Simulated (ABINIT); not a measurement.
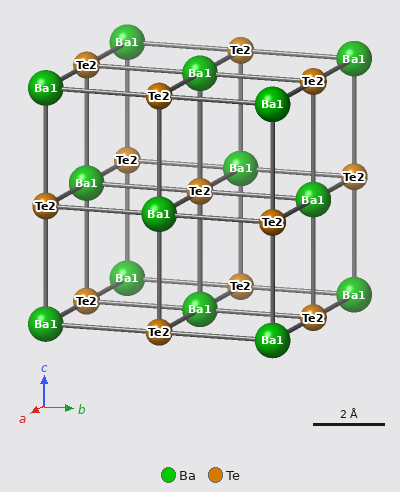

**Figure 1.** The structure (ball-and-stick view of the cell 4 times as large as that of the calculation, set on its symmetry axes, seen slightly off an axis; atoms are numbered from 1 in the order of the input). Near neighbours in the crystal (not all of them lie inside the picture): Ba has 6 Te at 3.41 Å; Te has 6 Ba at 3.41 Å.

# Run report: BaTe, NMR shielding calculation (part 1 of 2)

System: BaTe (Fm-3m, 2 atoms in the cell).
Method: Kohn-Sham DFT of a periodic cell, PBE, JTH PAW PBE v2.0, no spin polarisation (ABINIT 10.8.3).

The structure derives from an entry of the Crystallography Open Database.

What the program printed
```
.Version 10.8.3 of ABINIT
 DATASET    1 : space group P1 (#  1); Bravais aP (primitive triclinic)
================================================================================
 Values of the parameters that define the memory need for DATASET  1.
     intxc =       0    ionmov =       0      iscf =      17    lmnmax =      18
     lnmax =       6     mgfft =      30  mpssoang =       3    mqgrid =    3001
     natom =       2  nloc_mem =       2    nspden =       1   nspinor =       1
    nsppol =       1      nsym =       1    n1xccc =       1    ntypat =       2
    occopt =       1   xclevel =       2
       mpw =         938          nfft =       27000          nkpt =         256
 PAW method is used; the additional fine FFT grid is defined by:
   mgfftf=        40    nfftf =     64000
================================================================================
================================================================================

 DATASET    2 : space group P1 (#  1); Bravais aP (primitive triclinic)
================================================================================
 Values of the parameters that define the memory need for DATASET  2 (RF).
     intxc =       0      iscf =      -3    lmnmax =      18     lnmax =       6
     mgfft =      30  mpssoang =       3    mqgrid =    3001     natom =       2
  nloc_mem =       2    nspden =       1   nspinor =       1    nsppol =       1
      nsym =       1    n1xccc =       1    ntypat =       2    occopt =       1
   xclevel =       2
      nfft =       27000          nkpt =         256
================================================================================
================================================================================

--------------------------------------------------------------------------------
------------- Echo of variables that govern the present computation ------------
--------------------------------------------------------------------------------
 -outvars: echo values of preprocessed input variables --------
            acell      9.1131442390E+00  9.1131442390E+00  9.1131442390E+00 Bohr
              amu      1.37327000E+02  1.27600000E+02
           diemac      6.00000000E+00
             ecut      1.10000000E+01 Hartree
           getwfk1          0
           getwfk2          1
             iscf1         17
             iscf2         -3
              ixc          11
           jdtset        1    2
                       outvar_i_n : Printing only first  50 k-points.
           kptopt           3
         kptrlatt        4   -4    4     -4    4    4     -4   -4    4
          kptrlen      5.15517287E+01
            natom           2
            nband           8
           ndtset           2
            ngfft          30      30      30
          ngfftdg          40      40      40
             nkpt         256
             nqpt1          0
             nqpt2          1
            nstep          80
             nsym           1
           ntypat           2
        nucdipmom      1.0000000000E+00  0.0000000000E+00  0.0000000000E+00
                       0.0000000000E+00  0.0000000000E+00  0.0000000000E+00
        optdriver1          0
        optdriver2          1
        optforces           0
        optstress           0
           orbmag1          0
           orbmag2          2
        pawcpxocc           2
        pawecutdg      2.20000000E+01 Hartree
         pawxcdev           0
           prtden           0
        prtebands           0
           prteig           0
            prtwf1          1
            prtwf2          0
            rfddk1          0
            rfddk2          1
            rprim      0.0000000000E+00  7.0710678120E-01  7.0710678120E-01
                       7.0710678120E-01  0.0000000000E+00  7.0710678120E-01
                       7.0710678120E-01  7.0710678120E-01  0.0000000000E+00
           shiftk      5.00000000E-01  5.00000000E-01  5.00000000E-01
          spgroup           1
        symmorphi           0
           tolvrs1     1.00000000E-11
           tolvrs2     0.00000000E+00
           tolwfr1     0.00000000E+00
           tolwfr2     1.00000000E-18
            typat      1  2
        usexcnhat           0
           useylm           1
                       outvars : Printing only first  50 k-points.
           xangst      0.0000000000E+00  0.0000000000E+00  0.0000000000E+00
                       3.4100000001E+00  3.4100000001E+00  3.4100000001E+00
            xcart      0.0000000000E+00  0.0000000000E+00  0.0000000000E+00
                       6.4439660895E+00  6.4439660895E+00  6.4439660895E+00
             xred      0.0000000000E+00  0.0000000000E+00  0.0000000000E+00
                       5.0000000000E-01  5.0000000000E-01  5.0000000000E-01
            znucl       56.00000   52.00000

================================================================================

 chkinp: Checking input parameters for consistency, jdtset=   1.

 chkinp: Checking input parameters for consistency, jdtset=   2.

================================================================================
== DATASET  1 ==================================================================

--- !DatasetInfo
iteration_state: {dtset: 1, }
dimensions: {natom: 2, nkpt: 256, mband: 8, nsppol: 1, nspinor: 1, nspden: 1, mpw: 938, }
cutoff_energies: {ecut:  11.0, pawecutdg:  22.0, }
electrons: {nelect:   1.60000000E+01, charge:   0.00000000E+00, occopt:   1.00000000E+00, tsmear:   1.00000000E-02, }
meta: {optdriver: 0, ionmov: 0, optcell: 0, iscf: 17, paral_kgb: 0, }
...

 Exchange-correlation functional for the present dataset will be:
  GGA: Perdew-Burke-Ernzerhof functional - ixc=11
  J.P.Perdew, K.Burke, M.Ernzerhof, PRL 77, 3865 (1996)

 Real(R)+Recip(G) space primitive vectors, cartesian coordinates (Bohr,Bohr^-1):
 R(1)=  0.0000000  6.4439661  6.4439661  G(1)= -0.0775920  0.0775920  0.0775920
 R(2)=  6.4439661  0.0000000  6.4439661  G(2)=  0.0775920 -0.0775920  0.0775920
 R(3)=  6.4439661  6.4439661  0.0000000  G(3)=  0.0775920  0.0775920 -0.0775920
 Unit cell volume ucvol=  5.3516750E+02 bohr^3
 Angles (23,13,12)=  6.00000000E+01  6.00000000E+01  6.00000000E+01 degrees

 Coarse grid specifications (used for wave-functions):

 getcut: wavevector=  0.0000  0.0000  0.0000  ngfft=  30  30  30
         ecut(hartree)=     11.000   => boxcut(ratio)=   2.20736

 getcut : COMMENT -
  Note that boxcut > 2.2 ; recall that boxcut=Gcut(box)/Gcut(sphere) = 2
  is sufficient for exact treatment of convolution.
  Such a large boxcut is a waste : you could raise ecut
  e.g. ecut=   13.399229 Hartrees makes boxcut=2

 Fine grid specifications (used for densities):

 getcut: wavevector=  0.0000  0.0000  0.0000  ngfft=  40  40  40
         ecut(hartree)=     22.000   => boxcut(ratio)=   2.07881

--- Pseudopotential description ------------------------------------------------
- pspini: atom type   1  psp file is ./Ba.GGA_PBE-JTH.xml
 Pseudopotential format is: paw10
 basis_size (lnmax)=  6 (lmn_size= 18), orbitals=   0   0   1   1   2   2
 Spheres core radius: rc_sph= 2.31518568
 Shapefunction is SIN type: shapef(r)=[sin(pi*r/rshp)/(pi*r/rshp)]**2
 Radius for shape functions =  1.90897922
 Compensation charge density is not taken into account in XC energy/potential

- pspini: atom type   2  psp file is ./Te.GGA_PBE-JTH.xml
 Pseudopotential format is: paw10
 basis_size (lnmax)=  4 (lmn_size=  8), orbitals=   0   0   1   1
 Spheres core radius: rc_sph= 2.31107438
 Shapefunction is SIN type: shapef(r)=[sin(pi*r/rshp)/(pi*r/rshp)]**2
 Radius for shape functions =  2.10488624
 Compensation charge density is not taken into account in XC energy/potential

   2.74961369E+03                                ecore*ucvol(ha*bohr**3)
--------------------------------------------------------------------------------

================================================================================

--- !BeginCycle
iteration_state: {dtset: 1, }
solver: {iscf: 17, nstep: 80, nline: 4, wfoptalg: 10, }
tolerances: {tolvrs: 1.00E-11, }
...

     iter   Etot(hartree)      deltaE(h)  residm     nres2
 ETOT  1  -34.198139751870    -3.420E+01 9.577E-02 5.532E-01
 ETOT  2  -34.277912167845    -7.977E-02 1.375E-04 1.193E-01
 ETOT  3  -34.277520647192     3.915E-04 1.037E-05 2.840E-02
 ETOT  4  -34.277727017263    -2.064E-04 5.711E-07 1.525E-03
 ETOT  5  -34.277773588310    -4.657E-05 4.284E-08 9.331E-05
 ETOT  6  -34.277776815016    -3.227E-06 7.857E-09 4.377E-06
 ETOT  7  -34.277776928975    -1.140E-07 3.934E-09 8.750E-07
 ETOT  8  -34.277776923430     5.545E-09 8.739E-11 2.049E-07
 ETOT  9  -34.277776925230    -1.801E-09 8.698E-11 6.389E-08
 ETOT 10  -34.277776924365     8.656E-10 3.257E-11 2.736E-09
 ETOT 11  -34.277776924391    -2.581E-11 1.326E-12 1.387E-10
 ETOT 12  -34.277776924392    -1.592E-12 3.208E-14 5.576E-11
 ETOT 13  -34.277776924391     8.669E-13 1.315E-14 5.613E-12

 At SCF step   13       nres2   =  5.61E-12 < tolvrs=  1.00E-11 =>converged.

--- !ResultsGS
iteration_state: {dtset: 1, }
comment   : Summary of ground state results
lattice_vectors:
- [  0.0000000,   6.4439661,   6.4439661, ]
- [  6.4439661,   0.0000000,   6.4439661, ]
- [  6.4439661,   6.4439661,   0.0000000, ]
lattice_lengths: [   9.11314,    9.11314,    9.11314, ]
lattice_angles: [ 60.000,  60.000,  60.000, ] # degrees, (23, 13, 12)
lattice_volume:   5.3516750E+02
convergence: {deltae:  8.669E-13, res2:  5.613E-12, residm:  1.315E-14, diffor:  0.000E+00, }
etotal    :  -3.42777769E+01
entropy   :   0.00000000E+00
fermie    :  -1.03469445E-01
cartesian_stress_tensor: null
pressure_GPa: null
xred      :
- [  0.0000E+00,   0.0000E+00,   0.0000E+00, Ba]
- [  5.0000E-01,   5.0000E-01,   5.0000E-01, Te]
cartesian_forces: null
force_length_stats: {min: null, max: null, mean: null, }
...

 Integrated electronic density in atomic spheres:
 ------------------------------------------------
 Atom  Sphere_radius  Integrated_density
    1        2.31519          6.56393993
    2        2.31107          3.18681089

================================================================================

 ----iterations are completed or convergence reached----

 Mean square residual over all n,k,spin=   31.616E-16; max=  13.154E-15
 reduced coordinates (array xred) for    2 atoms
       0.000000000000      0.000000000000      0.000000000000
       0.500000000000      0.500000000000      0.500000000000
 rms dE/dt=  0.0000E+00; max dE/dt=  0.0000E+00; dE/dt below (all hartree)
    1       0.000000000000      0.000000000000      0.000000000000
    2       0.000000000000      0.000000000000      0.000000000000

 cartesian coordinates (angstrom) at end:
    1      0.00000000000000     0.00000000000000     0.00000000000000
    2      3.41000000007035     3.41000000007035     3.41000000007035
 length scales=  9.113144239039  9.113144239039  9.113144239039 bohr
              =  4.822468247700  4.822468247700  4.822468247700 angstroms
 Fermi (or HOMO) energy (hartree) =  -0.10347   Average Vxc (hartree)=  -0.32285
 Eigenvalues (hartree) for nkpt= 256  k points:
 kpt#   1, nband=  8, wtk=  0.00391, kpt= -0.1250 -0.2500  0.0000 (reduced coord)
  -1.07838   -0.54408   -0.53540   -0.53379   -0.43478   -0.14763   -0.11365   -0.10972
 prteigrs : prtvol=0 or 1, do not print more k-points.

--- !EnergyTerms
iteration_state     : {dtset: 1, }
comment             : Components of total free energy in Hartree
kinetic             :  1.15706628208941E+01
hartree             :  4.25396993866773E+00
xc                  : -1.36969832495190E+01
Ewald energy        : -2.92641665779707E+01
psp_core            :  5.13785621993566E+00
local_psp           : -1.17571642391957E+01
PAW spherical_terms : -5.21952659313953E-01
nucl. magn. dipoles : -8.28839442936691E-07
total_energy        : -3.42777785753415E+01
total_energy_eV     : -9.32745872467829E+02
...

--- !EnergyTermsDC
iteration_state     : {dtset: 1, }
comment             : '"Double-counting" decomposition of free energy'
band_energy         : -7.07060891897516E+00
Ewald energy        : -2.92641665779707E+01
psp_core            :  5.13785621993566E+00
xc_dc               : -6.66946465181275E+00
PAW spherical_terms :  3.58860700443155E+00
total_energy_dc     : -3.42777769243914E+01
total_energy_dc_eV  : -9.32745827543190E+02
...
```

Time and hardware: the ABINIT run behind this (2 atoms in its input) took 13 min (wall time) on one thread of Arm Neoverse V1. Launch command: `abinit run.abi > log 2>&1`. The host was shared with other jobs.
